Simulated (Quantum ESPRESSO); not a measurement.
# Which axis? Three views of ScOs₂

ScOs₂ (space group P6₃/mmc, No. 194); a = 5.193 Å and c = 8.601 Å. Cell and atoms were relaxed with PBE in Quantum ESPRESSO.

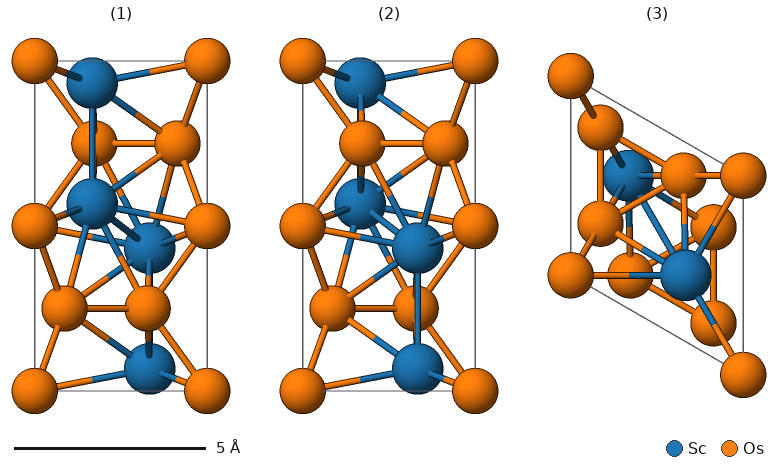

**Which panel looks down c?** Panel (3). Down c the outline of a hexagonal cell is a rhombus with angles of 60° and 120°, 5.19 Å on a side. The other two show rectangles of 4.50 by 8.60 Å, since a and b make an angle of 120° and so one of them is seen foreshortened.

Atoms that lie behind one another merge in such a view: the 22 balls drawn show at 14 places down a, 14 places down b and 12 places down c.

Cost of the run (Quantum ESPRESSO's pw.x, cell relaxation, PBE, ScOs2, 12 atoms, k-mesh 6×6×4, cutoff 612.3 eV): 11 min of wall time on 8 MPI ranks of Arm Neoverse V1, shared host.

[This study's Quantum ESPRESSO runs used version 7.5.]
